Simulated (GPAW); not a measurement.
**MgI2: what the settings do to the optical spectrum**

Aim: to see which settings the spectrum of MgI2 depends on, and what each costs. The cell comes from an older database entry, whose edges can differ from later determinations, mostly by under a per cent.

Calculated with GPAW 26.7.0; DFT, PBE, plane-wave PAW (GPAW data sets), scalar-relativistic, RPA, optical limit.

The database entry behind the starting cell has ideal inner coordinates that were not refined, so it need not match the best structure at ambient conditions.

## (1) Set-up

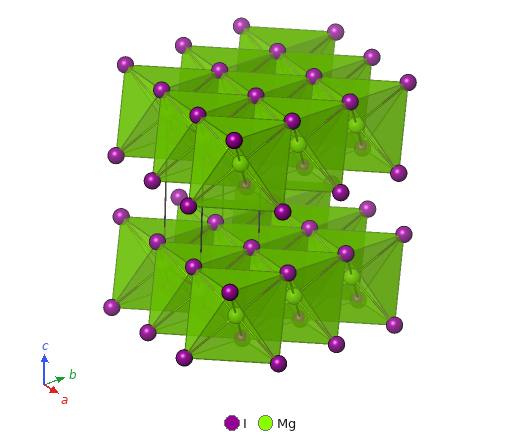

The cell as given, slightly off an axis (iodine purple, magnesium green). 2×2×1 cells are drawn. Some periodic images of atoms are drawn too.

Coordinates:

```
I Mg
1.0
     4.14000    0.00000    0.00000
    -2.07000    3.58535    0.00000
     0.00000    0.00000    6.88000
I Mg
2 1
Cartesian
  2.0700 1.1951 5.1600
  0.0000 2.3902 1.7200
  0.0000 0.0000 0.0000
```

## (2) Bands for the response

At the fixed density, many empty bands are solved on the mesh of the response, since the spectrum sums over them.

This step: DFT, PBE, plane-wave PAW (GPAW data sets), scalar-relativistic, bands at fixed density (GPAW 26.7.0).

File nscf.py:

```python
from ase.dft.bandgap import bandgap
from gpaw import GPAW, FermiDirac

calc = GPAW('gs.gpw').fixed_density(kpts={'size': (9, 9, 5), 'gamma': True}, nbands=91, convergence={'bands': 85},
                                    occupations=FermiDirac(0.001), txt='nscf.txt')
print('gap (eV)', bandgap(calc, output=None)[0])
print('direct gap (eV)', bandgap(calc, direct=True, output=None)[0])
print('top band over the Fermi level (eV)', min(calc.get_eigenvalues(kpt=k)[84] for k in range(len(calc.get_ibz_k_points()))) - calc.get_fermi_level())
calc.write('full.gpw', mode='all')
```

Command:

```sh
$ OMP_NUM_THREADS=1 python nscf.py
```

Numbers of over 12 decimals in the logs are rounded to 6 here.

The program printed:

```text
Diagonalizing LCAO Hamiltonian
Converting LCAO to pw mode
convergence criteria:
- Maximum integral of absolute [eigenst]ate change: 4e-08 eV^2 / valence electron
maximum number of iterations: 150

SCF iterations
|iter     |      energy | eigst |  dens |
|iter:   1||             | +4.06 |       |
|iter:   2||             | +2.87 |       |
|iter:   3||             | +1.92 |       |
[...]
|iter:  18||             | -7.00 |       |
|iter:  19||             | -7.23 |       |
|iter:  20||             | -7.42c|       |
SCF steps: 20
  __  _  _
 | _ |_)|_||  |
 |__||  | ||/\| - 26.7.0

Versions:
  Python: 3.12.14
  ASE:    3.29.0
  Numpy:  2.5.5
  Scipy:  1.18.1
  Libxc:  7.0.0

Input parameters:
  mode=PW(ecut=500.0),
  convergence={'bands': 85},
  gpts=array([24, 24, 36]),
  kpts=MonkhorstPack(size=(9, 9, 5), gamma=True),
  maxiter=150,
  nbands=91,
  occupations=Occupations(name='fermi-dirac', width=0.001, fixmagmom=False),
  parallel={},
  xc=XC(name='PBE')

--- standard output ---
gap (eV) 3.483435
direct gap (eV) 3.655885
top band over the Fermi level (eV) 39.610511
```

Run time: 5.9 min. Hardware: 1 thread of Arm Neoverse V2, shared host; peak memory 0.38 GiB.

Read-outs, printed or worked out from the files:

| Property | Result |
| --- | --- |
| gap on the k-mesh | 3.483 eV |
| direct gap on the mesh | 3.656 eV |

## (3) Dielectric function, RPA

Transitions between filled and empty bands, summed over the zone, give the optical response, so mesh, band count and broadening shape it.

The induced potential is part of this response.

This step: DFT, PBE, plane-wave PAW (GPAW data sets), scalar-relativistic, RPA, optical limit (GPAW 26.7.0).

File df.py:

```python
from gpaw.response.df import DielectricFunction

df = DielectricFunction('full.gpw', frequencies={'type': 'nonlinear', 'domega0': 0.03, 'omega2': 8},
                        ecut=50,
                        eta=0.15,
                        nbands=85,
                        txt='df.txt')
for direction in ['x', 'z']:
    df.get_dielectric_function(xc='RPA', direction=direction, filename=f'df_{direction}.csv')
```

Command:

```sh
$ OMP_NUM_THREADS=1 python df.py
```

The program printed:

```text
Using integrator: PointIntegrator
NonLinearFrequencyDescriptor(from 0.000 to 120.724 eV, 556 points)
Nonperiodic BCs:  [False False False]
Using integrator: PointIntegrator
NonLinearFrequencyDescriptor(from 0.000 to 120.724 eV, 556 points)
Nonperiodic BCs:  [False False False]

Calculating chi0 body with:
    Ground state adapter containing:
    Number of spins: 1
    Number of kpoints: 405
    Number of irreducible kpoints: 50
    Number of completely occupied states: 12
    Number of partially occupied states: 12

    Linear response parametrization:
    q_c: [0.0, 0.0, 0.0]
[...]
Calculating chi0 optical extensions with:
    Ground state adapter containing:
    Number of spins: 1
    Number of kpoints: 405
    Number of irreducible kpoints: 50
    Number of completely occupied states: 12
    Number of partially occupied states: 12

    Linear response parametrization:
    Number of frequency points: 556
    Planewave cutoff: 50.0
    Number of bands: 85
    Number of planewaves: 97
    Broadening (eta): 0.15
Integrating chi0 head and wings.

Symmetries of q_c:
    Direct symmetries (Uq -> q): 12
    Indirect symmetries (TUq -> q): 0
In total 12 allowed symmetries.

50 groups of equivalent kpoints. 87.654321% reduction.

Integral kind: spectral function wings
```

The job ended after 37 s (1 thread; peak memory 0.47 GiB).

This step gave:

* electronic dielectric constant ε∞, mean over x, y and z (by symmetry where fewer were run): 4.023
* main peak of Im epsilon, first axis: 6.494 eV

The Im ε has structure finer than the step of the table below, so its rows give means over 1 eV, whole bins alone (the curve runs from 0 to 14.0 eV). Peaks (eV: height): E ∥ x 6.5: 6.30; E ∥ z 4.8: 2.68, 6.3: 5.76, 8.5: 5.15.

Values under the direct gap are tails of Lorentzian lines. The Im ε by photon energy; means over each step:

| photon energy (eV) | E ∥ x | E ∥ z |
| --- | --- | --- |
| 1 | 0.0244 | 0.0188 |
| 2 | 0.0612 | 0.0466 |
| 3 | 0.168 | 0.124 |
| 4 | 1.10 | 1.04 |
| 5 | 4.54 | 2.32 |
| 6 | 5.96 | 4.34 |
| 7 | 5.76 | 4.94 |
| 8 | 5.03 | 4.66 |
| 9 | 2.99 | 4.72 |
| 10 | 2.21 | 3.27 |
| 11 | 1.70 | 1.99 |
| 12 | 1.28 | 1.24 |
| 13 | 0.964 | 0.923 |

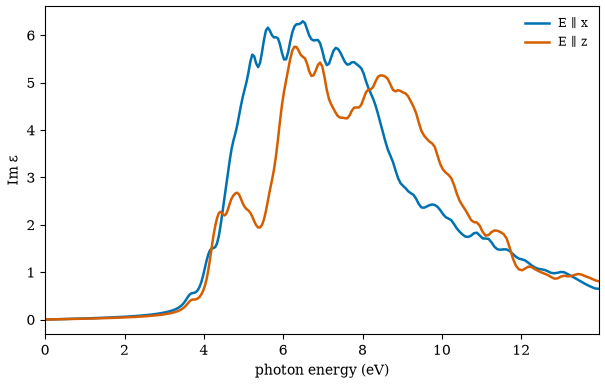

Im ε, plotted against photon energy.

## (4) Scissors of 0.4 eV

The gap is opened by hand; the transitions move up and the static response falls.

df.py, as its differences from that of step 3:

```diff
@@ -6,2 +6,3 @@
                         nbands=85,
+                        eshift=0.4,
                         txt='df.txt')
```

Command:

```sh
$ OMP_NUM_THREADS=1 python df.py
```

The program printed:

```text
Using integrator: PointIntegrator
NonLinearFrequencyDescriptor(from 0.000 to 120.724 eV, 556 points)
Nonperiodic BCs:  [False False False]
Using integrator: PointIntegrator
NonLinearFrequencyDescriptor(from 0.000 to 120.724 eV, 556 points)
Nonperiodic BCs:  [False False False]

Calculating chi0 body with:
    Ground state adapter containing:
    Number of spins: 1
    Number of kpoints: 405
    Number of irreducible kpoints: 50
    Number of completely occupied states: 12
    Number of partially occupied states: 12

    Linear response parametrization:
    q_c: [0.0, 0.0, 0.0]
[...]
Calculating chi0 optical extensions with:
    Ground state adapter containing:
    Number of spins: 1
    Number of kpoints: 405
    Number of irreducible kpoints: 50
    Number of completely occupied states: 12
    Number of partially occupied states: 12

    Linear response parametrization:
    Number of frequency points: 556
    Planewave cutoff: 50.0
    Number of bands: 85
    Number of planewaves: 97
    Broadening (eta): 0.15
Integrating chi0 head and wings.

Symmetries of q_c:
    Direct symmetries (Uq -> q): 12
    Indirect symmetries (TUq -> q): 0
In total 12 allowed symmetries.

50 groups of equivalent kpoints. 87.654321% reduction.

Integral kind: spectral function wings
```

The job ended after 37 s (1 thread; peak memory 0.47 GiB).

Read-outs, printed or worked out from the files:

* electronic dielectric constant ε∞, mean over x, y and z (by symmetry where fewer were run): 3.871
* main peak of Im epsilon, first axis: 6.893 eV

The runs together, line E ∥ x. The Im ε, E ∥ x by photon energy; read off at these points:

| photon energy (eV) | base run | scissors of 0.4 eV |
| --- | --- | --- |
| 0.0 | 0 | 0 |
| 1.0 | 0.0240 | 0.0195 |
| 2.0 | 0.0595 | 0.0466 |
| 3.0 | 0.147 | 0.102 |
| 4.0 | 0.996 | 0.484 |
| 5.0 | 4.77 | 3.07 |
| 5.6 | 6.14 | 5.54 |
| 6.0 | 5.54 | 6.15 |
| 6.5 | 6.29 | 5.57 |
| 6.9 | 5.87 | 6.30 |
| 7.0 | 5.62 | 6.14 |
| 8.0 | 5.24 | 5.42 |
| 9.0 | 2.84 | 3.71 |
| 10.0 | 2.26 | 2.39 |
| 11.0 | 1.74 | 1.77 |
| 12.0 | 1.27 | 1.49 |
| 13.0 | 1.00 | 1.05 |

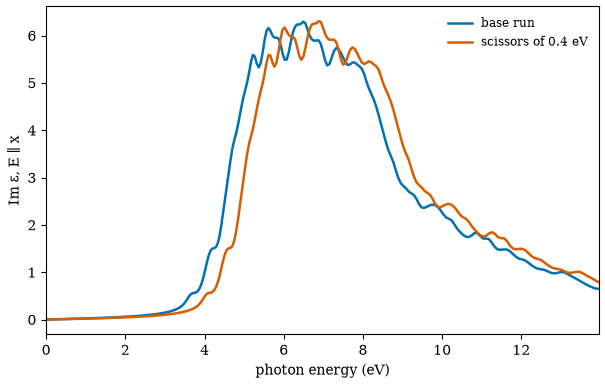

Im ε, E ∥ x against photon energy.

ε∞ goes from 4.02 to 3.87 and the main peak goes from 6.49 to 6.89 eV, at about the same cost with the bands' step included (this step alone took 37 s, against 37 s).

The Im ε, E ∥ x (base run) has its highest peak at 6.49 eV. 

## (5) Scissors of 0.8 eV

df.py, as its differences from that of step 4:

```diff
@@ -6,3 +6,3 @@
                         nbands=85,
-                        eshift=0.4,
+                        eshift=0.8,
                         txt='df.txt')
```

Command:

```sh
$ OMP_NUM_THREADS=1 python df.py
```

The program printed:

```text
Using integrator: PointIntegrator
NonLinearFrequencyDescriptor(from 0.000 to 120.724 eV, 556 points)
Nonperiodic BCs:  [False False False]
Using integrator: PointIntegrator
NonLinearFrequencyDescriptor(from 0.000 to 120.724 eV, 556 points)
Nonperiodic BCs:  [False False False]

Calculating chi0 body with:
    Ground state adapter containing:
    Number of spins: 1
    Number of kpoints: 405
    Number of irreducible kpoints: 50
    Number of completely occupied states: 12
    Number of partially occupied states: 12

    Linear response parametrization:
    q_c: [0.0, 0.0, 0.0]
[...]
Calculating chi0 optical extensions with:
    Ground state adapter containing:
    Number of spins: 1
    Number of kpoints: 405
    Number of irreducible kpoints: 50
    Number of completely occupied states: 12
    Number of partially occupied states: 12

    Linear response parametrization:
    Number of frequency points: 556
    Planewave cutoff: 50.0
    Number of bands: 85
    Number of planewaves: 97
    Broadening (eta): 0.15
Integrating chi0 head and wings.

Symmetries of q_c:
    Direct symmetries (Uq -> q): 12
    Indirect symmetries (TUq -> q): 0
In total 12 allowed symmetries.

50 groups of equivalent kpoints. 87.654321% reduction.

Integral kind: spectral function wings
```

The job ended after 40 s (1 thread; peak memory 0.47 GiB).

Numbers from this step:

* electronic dielectric constant ε∞, mean over x, y and z (by symmetry where fewer were run): 3.734
* main peak of Im epsilon, first axis: 7.298 eV

The runs together, line E ∥ x. Im ε, E ∥ x against photon energy; read off at these points:

| photon energy (eV) | base run | scissors of 0.8 eV |
| --- | --- | --- |
| 0.0 | 0 | 0 |
| 1.0 | 0.0240 | 0.0161 |
| 2.0 | 0.0595 | 0.0375 |
| 3.0 | 0.147 | 0.0758 |
| 4.0 | 0.996 | 0.195 |
| 5.0 | 4.77 | 1.51 |
| 5.6 | 6.14 | 3.97 |
| 6.0 | 5.54 | 5.55 |
| 6.5 | 6.29 | 6.05 |
| 7.0 | 5.62 | 5.98 |
| 7.3 | 5.71 | 6.30 |
| 8.0 | 5.24 | 5.53 |
| 9.0 | 2.84 | 4.83 |
| 10.0 | 2.26 | 2.70 |
| 11.0 | 1.74 | 2.14 |
| 12.0 | 1.27 | 1.70 |
| 13.0 | 1.00 | 1.20 |

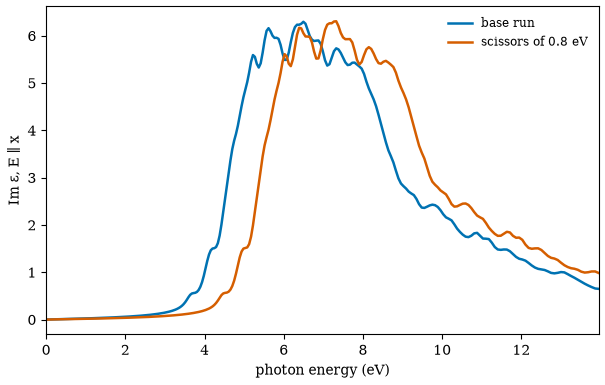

Im ε, E ∥ x against photon energy.

ε∞ goes from 4.02 to 3.73 and the main peak goes from 6.49 to 7.30 eV, at about the same cost with the bands' step included (this step alone took 40 s, against 37 s).

The Im ε, E ∥ x (base run) has its highest peak at 6.49 eV. 

## (6) Scissors of 1.2 eV

A scissors shift moves all empty bands up rigidly, as a cheap stand-in for the quasiparticle correction.

df.py, as its differences from that of step 5:

```diff
@@ -6,3 +6,3 @@
                         nbands=85,
-                        eshift=0.8,
+                        eshift=1.2,
                         txt='df.txt')
```

Command:

```sh
$ OMP_NUM_THREADS=1 python df.py
```

The program printed:

```text
Using integrator: PointIntegrator
NonLinearFrequencyDescriptor(from 0.000 to 120.724 eV, 556 points)
Nonperiodic BCs:  [False False False]
Using integrator: PointIntegrator
NonLinearFrequencyDescriptor(from 0.000 to 120.724 eV, 556 points)
Nonperiodic BCs:  [False False False]

Calculating chi0 body with:
    Ground state adapter containing:
    Number of spins: 1
    Number of kpoints: 405
    Number of irreducible kpoints: 50
    Number of completely occupied states: 12
    Number of partially occupied states: 12

    Linear response parametrization:
    q_c: [0.0, 0.0, 0.0]
[...]
Calculating chi0 optical extensions with:
    Ground state adapter containing:
    Number of spins: 1
    Number of kpoints: 405
    Number of irreducible kpoints: 50
    Number of completely occupied states: 12
    Number of partially occupied states: 12

    Linear response parametrization:
    Number of frequency points: 556
    Planewave cutoff: 50.0
    Number of bands: 85
    Number of planewaves: 97
    Broadening (eta): 0.15
Integrating chi0 head and wings.

Symmetries of q_c:
    Direct symmetries (Uq -> q): 12
    Indirect symmetries (TUq -> q): 0
In total 12 allowed symmetries.

50 groups of equivalent kpoints. 87.654321% reduction.

Integral kind: spectral function wings
```

It took 38 s on 1 thread; peak memory 0.47 GiB.

Numbers from this step:

* electronic dielectric constant ε∞, mean over x, y and z (by symmetry where fewer were run): 3.612
* main peak of Im epsilon, first axis: 7.693 eV

The runs together, line E ∥ x. Im ε, E ∥ x against photon energy; read off at these points:

| photon energy (eV) | base run | scissors of 1.2 eV |
| --- | --- | --- |
| 0.00 | 0 | 0 |
| 0.50 | 0.0114 | 0.00656 |
| 1.00 | 0.0240 | 0.0135 |
| 1.50 | 0.0391 | 0.0214 |
| 2.00 | 0.0595 | 0.0308 |
| 2.50 | 0.0903 | 0.0428 |
| 3.00 | 0.147 | 0.0592 |
| 3.50 | 0.357 | 0.0837 |
| 4.00 | 0.996 | 0.126 |
| 4.50 | 2.47 | 0.230 |
| 5.00 | 4.77 | 0.591 |
| 5.50 | 5.82 | 1.56 |
| 5.61 | 6.15 | 1.94 |
| 6.00 | 5.54 | 3.97 |
| 6.50 | 6.29 | 5.50 |
| 7.00 | 5.62 | 6.00 |
| 7.50 | 5.53 | 6.24 |
| 7.67 | 5.39 | 6.32 |
| 8.00 | 5.24 | 5.93 |
| 8.50 | 3.99 | 5.75 |
| 9.00 | 2.84 | 5.47 |
| 9.50 | 2.37 | 4.64 |
| 10.00 | 2.26 | 3.28 |
| 10.50 | 1.81 | 2.65 |
| 11.00 | 1.74 | 2.46 |
| 11.50 | 1.48 | 2.05 |
| 12.00 | 1.27 | 1.85 |
| 12.50 | 1.06 | 1.60 |
| 13.00 | 1.00 | 1.41 |
| 13.50 | 0.805 | 1.15 |

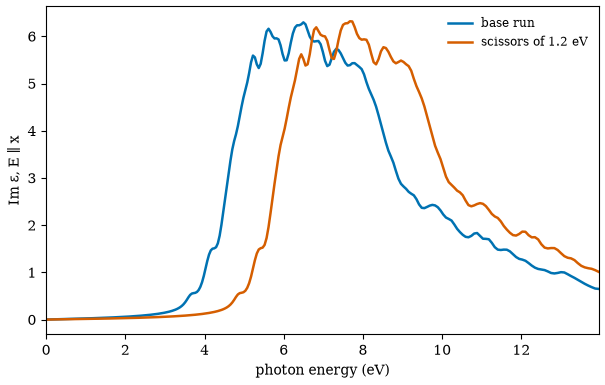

Im ε, E ∥ x against photon energy.

ε∞ goes from 4.02 to 3.61 and the main peak goes from 6.49 to 7.69 eV, at about the same cost with the bands' step included (this step alone took 38 s, against 37 s).

The Im ε, E ∥ x (base run) has its highest peak at 6.49 eV. 

## (7) Scissors of 1.6 eV

df.py, as its differences from that of step 6:

```diff
@@ -6,3 +6,3 @@
                         nbands=85,
-                        eshift=1.2,
+                        eshift=1.6,
                         txt='df.txt')
```

Command:

```sh
$ OMP_NUM_THREADS=1 python df.py
```

The program printed:

```text
Using integrator: PointIntegrator
NonLinearFrequencyDescriptor(from 0.000 to 120.724 eV, 556 points)
Nonperiodic BCs:  [False False False]
Using integrator: PointIntegrator
NonLinearFrequencyDescriptor(from 0.000 to 120.724 eV, 556 points)
Nonperiodic BCs:  [False False False]

Calculating chi0 body with:
    Ground state adapter containing:
    Number of spins: 1
    Number of kpoints: 405
    Number of irreducible kpoints: 50
    Number of completely occupied states: 12
    Number of partially occupied states: 12

    Linear response parametrization:
    q_c: [0.0, 0.0, 0.0]
[...]
Calculating chi0 optical extensions with:
    Ground state adapter containing:
    Number of spins: 1
    Number of kpoints: 405
    Number of irreducible kpoints: 50
    Number of completely occupied states: 12
    Number of partially occupied states: 12

    Linear response parametrization:
    Number of frequency points: 556
    Planewave cutoff: 50.0
    Number of bands: 85
    Number of planewaves: 97
    Broadening (eta): 0.15
Integrating chi0 head and wings.

Symmetries of q_c:
    Direct symmetries (Uq -> q): 12
    Indirect symmetries (TUq -> q): 0
In total 12 allowed symmetries.

50 groups of equivalent kpoints. 87.654321% reduction.

Integral kind: spectral function wings
```

It took 36 s on 1 thread; peak memory 0.47 GiB.

Read-outs, printed or worked out from the files:

```
electronic dielectric constant ε∞, mean over x, y and z (by symmetry where fewer were run) : 3.501
main peak of Im epsilon, first axis                                                        : 8.089 eV
```

[end of part 1 of 2]

[Machine, clock and banner lines and Python warnings are left out of the logs.]

[Logs are printed without paths, hosts, clocks, repeated set-up lines and the standing remarks that a program may print on its own settings, such as how far it seeks lower states.]

[Hosts, paths, dates, database ids (printed as entryN), source tags and the programs' standing remarks are cut or masked in the printed files.]
